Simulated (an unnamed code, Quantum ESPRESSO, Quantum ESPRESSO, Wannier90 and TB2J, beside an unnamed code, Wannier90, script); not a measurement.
**CoNiPd2: exchange couplings from Wannier functions**

How far can couplings from a Wannier model of CoNiPd2 be trusted?

Main program and level: Quantum ESPRESSO, Wannier90 and TB2J, beside the unnamed code; PBE, plane waves, collinear spins.

In doubt: a PseudoDojo file used here is known to give poor structures and forces, which bears on pressures, cells, forces and phonons.

## Step 1: The starting structure

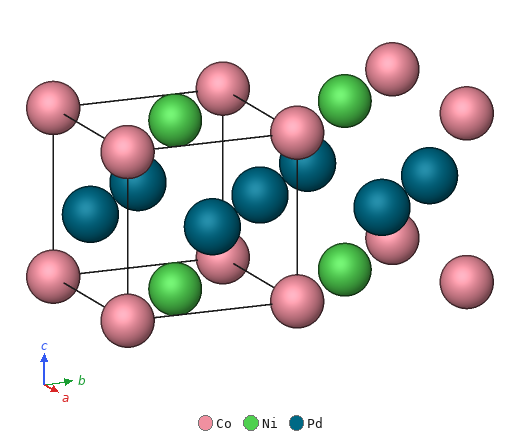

The cell as given, slightly off an axis (cobalt pink, nickel green, palladium blue). 1×2×1 cells are drawn. Some periodic images of atoms are drawn too.

Invented: FeNiPt2 (P4/mmm) with Pd for Pt, Co for Fe.

 

## Step 2: Self-consistent run

Isotropic couplings come from the two spin channels of a collinear state, so this run has no spin–orbit coupling. It also sets the energy scale for the windows.

Starting order: parallel moments.

scf.in reads:

```
&control
  calculation = 'scf', prefix = 'w', outdir = './tmp', pseudo_dir = './pseudo'
/
&system
  ibrav = 0, nat = 4, ntyp = 3
  ecutwfc = 66
  occupations = 'smearing', smearing = 'mv', degauss = 0.009996
  nbnd = 55
  nspin = 2
  starting_magnetization(1) = 0.176
  starting_magnetization(2) = 0.083
/
&electrons
  conv_thr = 1e-09, mixing_beta = 0.4, mixing_mode = 'plain', electron_maxstep = 100
/
CELL_PARAMETERS angstrom
 3.86187600 0.00000000 0.00000000
 0.00000000 3.86187600 0.00000000
 0.00000000 0.00000000 3.64336600
ATOMIC_SPECIES
 Co 1.0 Co.upf
 Ni 1.0 Ni.upf
 Pd 1.0 Pd.upf
ATOMIC_POSITIONS crystal
 Co 0.00000000 0.00000000 0.00000000
 Ni 0.50000000 0.50000000 0.00000000
 Pd 0.50000000 0.00000000 0.50000000
 Pd 0.00000000 0.50000000 0.50000000
K_POINTS automatic
 6 6 6 0 0 0
```

Launch:

```sh
> OMP_NUM_THREADS=1 mpirun -n 2 pw.x -nk 2 -in scf.in > scf.out
```

The log of the run:

```text
[excerpt: banner, timings and solver notes left out]
Program PWSCF v.7.5 starts
     bravais-lattice index     =            0
     lattice parameter (alat)  =       7.2979  a.u.
     unit-cell volume          =     366.6875 (a.u.)^3
     number of atoms/cell      =            4
     number of atomic types    =            3
     number of electrons       =        71.00
     number of Kohn-Sham states=           55
     kinetic-energy cutoff     =      66.0000  Ry
     charge density cutoff     =     264.0000  Ry
     scf convergence threshold =      1.0E-09
     mixing beta               =       0.4000
     number of iterations used =            8  plain     mixing
     Exchange-correlation= PBE
                           (   1   4   3   4   0   0   0)
     celldm(1)=   7.297888  celldm(2)=   0.000000  celldm(3)=   0.000000
     celldm(4)=   0.000000  celldm(5)=   0.000000  celldm(6)=   0.000000
     crystal axes: (cart. coord. in units of alat)
               a(1) = (   1.000000   0.000000   0.000000 )
               a(2) = (   0.000000   1.000000   0.000000 )
               a(3) = (   0.000000   0.000000   0.943419 )
     reciprocal axes: (cart. coord. in units 2 pi/alat)
               b(1) = (  1.000000  0.000000  0.000000 )
               b(2) = (  0.000000  1.000000  0.000000 )
               b(3) = (  0.000000  0.000000  1.059975 )
     PseudoPot. # 1 for Co read from file:
     ./pseudo/Co.upf
     Pseudo is Norm-conserving + core correction, Zval = 17.0
     Generated using ONCVPSP code by D. R. Hamann
     PseudoPot. # 2 for Ni read from file:
     ./pseudo/Ni.upf
     Pseudo is Norm-conserving + core correction, Zval = 18.0
     Generated using ONCVPSP code by D. R. Hamann
     PseudoPot. # 3 for Pd read from file:
     ./pseudo/Pd.upf
     Pseudo is Norm-conserving + core correction, Zval = 18.0
     Generated using ONCVPSP code by D. R. Hamann
     atomic species   valence    mass     pseudopotential
     Co               17.00     1.00000     Co( 1.00)
     Ni               18.00     1.00000     Ni( 1.00)
     Pd               18.00     1.00000     Pd( 1.00)
     Starting magnetic structure
     atomic species   magnetization
     Co              0.176
     Ni              0.083
     Pd              0.000
[... cut ...]
    16.0578  16.1142  16.5437  16.5906  16.8444  16.9361  16.9361  17.0304
    17.8732  18.2880  18.2880  18.2926  19.6685  19.8486  20.1619  20.1619
    27.4103  27.6714  27.7915  27.7915  33.5810  33.7683  35.2006  35.2006
    37.0991  37.2740  38.1497  38.1497  38.5982  38.6621  38.6621
          k =-0.5000-0.5000 0.3533 (  3320 PWs)   bands (ev):
   -84.7112 -76.1750 -65.9858 -65.9858 -44.8843 -44.8843 -44.8608 -39.2956
   -39.2590 -39.2590 -31.8517 -31.8303 -31.7188 -31.7188 -31.5948 -31.5731
    13.1538  13.1708  13.7997  13.7997  15.5838  15.5838  15.7754  15.7754
    16.1243  16.1845  17.0115  17.0818  17.4145  17.4145  17.5169  17.5213
    18.3448  18.6375  18.6375  18.7696  19.4400  19.5114  19.5114  19.5661
    25.2568  25.5259  25.6539  25.6539  35.9642  36.0129  36.6546  36.6546
    37.7107  37.7107  37.8084  38.1221  39.8406  39.9341  39.9344
          k =-0.5000-0.5000-0.5300 (  3312 PWs)   bands (ev):
   -84.7109 -76.1747 -65.9856 -65.9856 -44.8846 -44.8846 -44.8562 -39.2927
   -39.2593 -39.2593 -31.8508 -31.8298 -31.7200 -31.7200 -31.5946 -31.5730
    12.9295  12.9506  13.7583  13.7583  15.6672  15.6672  15.9674  15.9801
    15.9801  16.0271  17.1210  17.2212  18.3124  18.3124  18.3691  18.3691
    18.5235  18.6713  18.7350  18.7540  18.8110  18.8462  18.8462  18.9596
    24.4027  24.6824  24.9263  24.9263  36.1913  36.2658  36.2809  36.2809
    37.5008  37.5008  39.6950  39.9490  41.0459  41.2942  42.4459
     the Fermi energy is    18.3390 ev
!    total energy              =   -1183.37309339 Ry
     estimated scf accuracy    <          2.4E-10 Ry
     smearing contrib. (-TS)   =      -0.00048492 Ry
     internal energy E=F+TS    =   -1183.37260847 Ry
     The total energy is F=E-TS. E is the sum of the following terms:
     one-electron contribution =    -476.87727034 Ry
     hartree contribution      =     284.39304954 Ry
     xc contribution           =    -183.41321448 Ry
     ewald contribution        =    -807.47517320 Ry
     total magnetization       =     3.74 Bohr mag/cell
     absolute magnetization    =     4.06 Bohr mag/cell
     convergence has been achieved in  22 iterations
     XML data file, charge density, pseudopotentials, collected wavefunctions
     Called by init_run:
     Called by electrons:
     Called by c_bands:
     Called by *egterg:
     Called by h_psi:
                                        0.00s GPU  (    2449 calls)
     General routines
     Parallel routines
=------------------------------------------------------------------------------=
   JOB DONE.
=------------------------------------------------------------------------------=
=------------------------------------------------------------------------------=
   JOB DONE.
=------------------------------------------------------------------------------=
```

The job ended after 3.5 min (2 MPI ranks of Arm Neoverse V1, shared host).

Numbers from this step:

```yaml
fermi_energy: 18.34 eV
magnetization: 3.74 μB
absolute_magnetization: 4.06 μB
```

Spin moment in the sphere by atom:

```
atom  spin moment in the sphere (μB)
 Co1                            2.12
 Ni2                            0.91
 Pd3                            0.42
 Pd4                            0.42
```

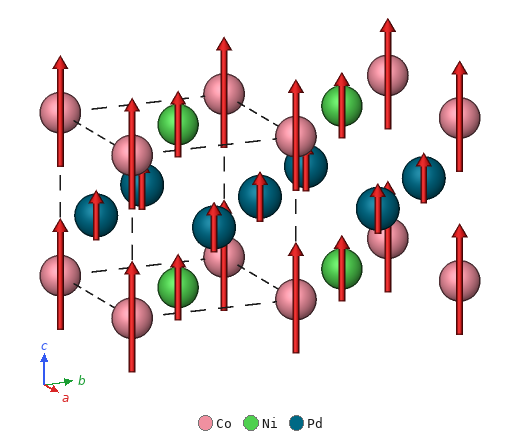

Spin moment in the sphere as arrows, the longest 2.12 μB. Up and down stand for the sign. Arrows give size and sign along the axis of quantisation, drawn up and down the page. Each arrow also spans its atom, so small moments look longer than they are. 1×2×1 cells are drawn. Some periodic images of atoms are drawn too.

The run ends ferromagnetic, in the typed pattern.

## Step 3: Non-self-consistent run

This interface needs every point of a uniform mesh, without symmetry, and many empty states for the outer window.

nscf.in reads:

```
&control
  calculation = 'nscf', prefix = 'w', outdir = './tmp', pseudo_dir = './pseudo', verbosity = 'low'
/
&system
  ibrav = 0, nat = 4, ntyp = 3
  ecutwfc = 66
  occupations = 'smearing', smearing = 'mv', degauss = 0.009996
  nbnd = 90
  nspin = 2
  starting_magnetization(1) = 0.176
  starting_magnetization(2) = 0.083
  nosym = .true., noinv = .true.
/
&electrons
  conv_thr = 1e-09, mixing_beta = 0.4, mixing_mode = 'plain', electron_maxstep = 100, diago_full_acc = .true.
/
CELL_PARAMETERS angstrom
 3.86187600 0.00000000 0.00000000
 0.00000000 3.86187600 0.00000000
 0.00000000 0.00000000 3.64336600
ATOMIC_SPECIES
 Co 1.0 Co.upf
 Ni 1.0 Ni.upf
 Pd 1.0 Pd.upf
ATOMIC_POSITIONS crystal
 Co 0.00000000 0.00000000 0.00000000
 Ni 0.50000000 0.50000000 0.00000000
 Pd 0.50000000 0.00000000 0.50000000
 Pd 0.00000000 0.50000000 0.50000000
K_POINTS crystal
64
 0.0000000000 0.0000000000 0.0000000000 0.01562500
 0.0000000000 0.0000000000 0.2500000000 0.01562500
 0.0000000000 0.0000000000 0.5000000000 0.01562500
 ... (the rest of the uniform mesh)
```

Launch:

```sh
> OMP_NUM_THREADS=1 mpirun -n 2 pw.x -nk 2 -in nscf.in > nscf.out
```

The log of the run:

```text
[excerpt: banner, timings and solver notes left out]
[banner, memory and clock lines left out]
     bravais-lattice index     =            0
     lattice parameter (alat)  =       7.2979  a.u.
     unit-cell volume          =     366.6875 (a.u.)^3
     number of atoms/cell      =            4
     number of atomic types    =            3
     number of electrons       =        71.00
     number of Kohn-Sham states=           90
     kinetic-energy cutoff     =      66.0000  Ry
     charge density cutoff     =     264.0000  Ry
[...]
new r_m :   0.2835 (alat units)  2.0693 (a.u.) for type    3
     The potential is recalculated from file :
     ./tmp/w.save/charge-density
     Starting wfcs are   38 randomized atomic wfcs +   52 random wfcs
     Band Structure Calculation
     End of band structure calculation
     Number of k-points >= 100: set verbosity='high' to print the bands.
     the Fermi energy is    18.3832 ev
     (compare with:    18.3390 eV, computed in scf)
     XML data file, pseudopotentials, collected wavefunctions
                                        0.00s GPU  (    2327 calls)
                                        0.00s GPU  (    2327 calls)
```

Elapsed: 4 min, on 2 MPI ranks.

## Step 4: The interface to Wannier90, spin up

Overlaps and projections are written for Wannier90; the same call with spin_component = 'down' serves the other channel.

pw2wan.in reads:

```
&inputpp
  outdir = './tmp', prefix = 'w', seedname = 'w_up'
  write_mmn = .true., write_amn = .true., spin_component = 'up'
/
```

Launch:

```sh
> OMP_NUM_THREADS=1 mpirun -n 2 pw2wannier90.x -in pw2wan.in > pw2wannier90_up.out
```

The log of the run:

```text
[excerpt: banner, timings and solver notes left out]
[banner, memory and clock lines left out]
     Reading nscf_save data
     ./tmp/w.save/
     IMPORTANT: XC functional enforced from input :
     Exchange-correlation= PBE
                           (   1   4   3   4   0   0   0)
     Any further DFT definition will be discarded
     Please, verify this is what you really want
     Reading collected, re-writing distributed wavefunctions
      Spin CASE ( up )
  Wannier mode is: standalone
  -----------------
  *** Reading nnkp
  -----------------
[...]
[... cut ...]
    0.000000    0.500000    0.471709  2  4  1    1.000000
    0.000000    0.500000    0.471709  2  5  1    1.000000
  Reading data about k-point neighbours
  All neighbours are found
  Opening pp-files
  *** Compute  A projections
  Number of local k points =      128
  AMN calculated
  ---------------
  *** Compute  M
  ---------------
  Number of local k points =      128
  MMN calculated
  *** Orbital terms are not computed
  *** SHC terms are not computed
  ----------------
  *** Write bands
  ----------------
  *** Plot info is not printed
  *** Parity info is not printed
  ------------
  *** Stop pp
  ------------
     Internal routines:
     Internal routines:
```

The job ended after 50 s (2 MPI ranks).

## Step 5: Subspace and localisation, spin up

Wannier90 first disentangles the subspace, then fixes the gauge.

w_up.win reads:

```
num_wann = 36
num_bands = 74
exclude_bands = 1-16
dis_win_max = 66.08
dis_froz_max = 21.34
dis_num_iter = 200
dis_conv_tol = 1e-7
dis_mix_ratio = 0.8
num_iter = 100
conv_tol = 1e-6
conv_window = 4
num_print_cycles = 50
guiding_centres = true
write_hr = true
write_xyz = true
begin projections
f=0.000000,0.000000,0.000000:s;p;d
f=0.500000,0.500000,0.000000:s;p;d
f=0.500000,0.000000,0.500000:s;p;d
f=0.000000,0.500000,0.500000:s;p;d
end projections
begin unit_cell_cart
ang
 3.86187600 0.00000000 0.00000000
 0.00000000 3.86187600 0.00000000
 0.00000000 0.00000000 3.64336600
end unit_cell_cart
begin atoms_frac
Co 0.00000000 0.00000000 0.00000000
Ni 0.50000000 0.50000000 0.00000000
Pd 0.50000000 0.00000000 0.50000000
Pd 0.00000000 0.50000000 0.50000000
end atoms_frac
mp_grid = 4 4 4
begin kpoints
 0.0000000000 0.0000000000 0.0000000000
 0.0000000000 0.0000000000 0.2500000000
 0.0000000000 0.0000000000 0.5000000000
 ... (the rest of the uniform mesh)
end kpoints
```

Launch:

```sh
> OMP_NUM_THREADS=1 mpirun -n 2 wannier90.x w_up > wannier90_up.out
```

The log of the run:

```text
[excerpt: banners, tables of k-points and intermediate centres left out]
                                    SYSTEM
                                    ------
                              Lattice Vectors (Ang)
                    a_1     3.861876   0.000000   0.000000
                    a_2     0.000000   3.861876   0.000000
                    a_3     0.000000   0.000000   3.643366
                   Unit Cell Volume:      54.33747  (Ang^3)
                        Reciprocal-Space Vectors (Ang^-1)
                    b_1     1.626977   0.000000   0.000000
[...]
 All done: wannier90 exiting
```

This step gave:

* gauge-invariant spread: 21.79 Å²
* diagonal spread: 0.01422 Å²
* off-diagonal spread: 13.08 Å²
* total spread: 34.89 Å²

Interpolated by postw90 (geninterp) along a path through the zone, the model misses the run's bands near the Fermi energy by 10 meV r.m.s. (55 meV at most).

## Step 6: Wannier90, spin down

w_dn.win is the same file as w_up.win; the overlaps are those of the other spin channel.

Launch:

```sh
> OMP_NUM_THREADS=1 mpirun -n 2 wannier90.x w_dn > wannier90_dn.out
```

The log of the run:

```text
[excerpt: banners, tables of k-points and intermediate centres left out]
                                    SYSTEM
                                    ------
                              Lattice Vectors (Ang)
                    a_1     3.861876   0.000000   0.000000
                    a_2     0.000000   3.861876   0.000000
                    a_3     0.000000   0.000000   3.643366
                   Unit Cell Volume:      54.33747  (Ang^3)
                        Reciprocal-Space Vectors (Ang^-1)
                    b_1     1.626977   0.000000   0.000000
[...]
 All done: wannier90 exiting
```

Hardware: 2 MPI ranks.

Read from the output:

```
gauge-invariant spread : 22.06 Å²
diagonal spread        : 0.01364 Å²
off-diagonal spread    : 13.27 Å²
total spread           : 35.35 Å²
```

Interpolated by postw90 (geninterp) along a path through the zone, the model misses the run's bands near the Fermi energy by 8.2 meV r.m.s. (61 meV at most).

(Continued in part 2 of 2.)

[Logs and program files are shortened in this print: banners, set-up blocks, solver, clock and traceback lines can be left out without a mark of their own.]

[Logs are printed without paths, hosts, clocks, repeated set-up lines and the standing remarks that a program may print on its own settings, such as how far it seeks lower states.]

[Hosts, paths, dates, database ids (printed as entryN), source tags and the programs' standing remarks are cut or masked in the printed files.]

[Where a cell is said to come from a database of computed structures, the database is the Materials Project.]

[Lattice constants of own cells that a recipe calls measured were typed without a cited source.]
